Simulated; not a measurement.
Input of the run:

```
crystal:
  lattice:
    - [3.8080256424, 0.0, 0.0]
    - [0.0, 6.2327129531, 0.0]
    - [0.0, 0.0, 27.16422089]
  atoms:
    - { symbol: Sn, position: [0.5, 0.8543110621, 0.2760984764] }
    - { symbol: Sn, position: [0.0, 0.33233356, 0.2799902482] }
    - { symbol: O, position: [0.5, 0.186644622, 0.305788817] }
    - { symbol: O, position: [0.0, 0.3732892441, 0.3612777264] }
    - { symbol: Sn, position: [0.5, 0.2276003062, 0.3870762952] }
    - { symbol: Sn, position: [0.0, 0.7056228041, 0.390968067] }
    - { symbol: O, position: [0.5, 0.5599338661, 0.4167666359] }
    - { symbol: O, position: [0.0, 0.7465784882, 0.4722555453] }
    - { symbol: Sn, position: [0.5, 0.6008895502, 0.4980541141] }
    - { symbol: Sn, position: [0.0, 0.0789120482, 0.5019458859] }
    - { symbol: O, position: [0.5, 0.9332231102, 0.5277444547] }
    - { symbol: O, position: [0.0, 0.1198677323, 0.5832333641] }
    - { symbol: Sn, position: [0.5, 0.9741787943, 0.609031933] }
    - { symbol: Sn, position: [0.0, 0.4522012923, 0.6129237048] }
    - { symbol: O, position: [0.5, 0.3065123543, 0.6387222736] }
    - { symbol: O, position: [0.0, 0.4931569764, 0.694211183] }
    - { symbol: Sn, position: [0.5, 0.3474680384, 0.7200097518] }
    - { symbol: Sn, position: [0.0, 0.8254905363, 0.7239015236] }
basis:
  ecutwfc: 500
kpoints:
  mp_grid: { grid: [9, 6, 1] }
hamiltonian:
  xc: r2scan
scf:
  occupations: { method: gaussian, width: 0.05 }
output:
  forces: true
  eigenvalues: true
relax:
  adjacent_minimum: "off"
  f_tol: 0.02
  max_steps: 60
efield:
  axis: 3
  dipole_correction: true
  ramp_width: 0.04
```

Run as:
```bash
dft run input.yaml --threads 2 --pin off --max-ram 5120MiB --backend cpu --events-out ev --progress --plain --runs-dir out
```

What does the potential across the slab give for the work function?

The work function is 3.81 eV, the same on both faces. The two vacuum levels agree, so the slab has no net dipole along its normal. The outermost atoms are 11.7 Å apart, which leaves 15.5 Å of vacuum in a cell 27.2 Å high.

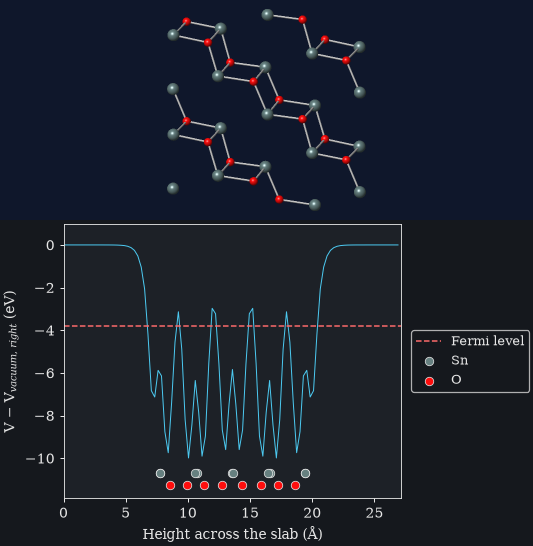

Plane-averaged electrostatic potential energy of an electron across the slab; circles at the bottom mark the heights of the atoms (positions after relaxation). The structure is drawn too.

Timing: the r2SCAN relaxation behind this (18 atoms in its input) needed 14 min on 2 threads of Intel Xeon 6975P-C (Granite Rapids), with a peak memory of 3 GiB. The host was shared with other jobs. The program was a development build.
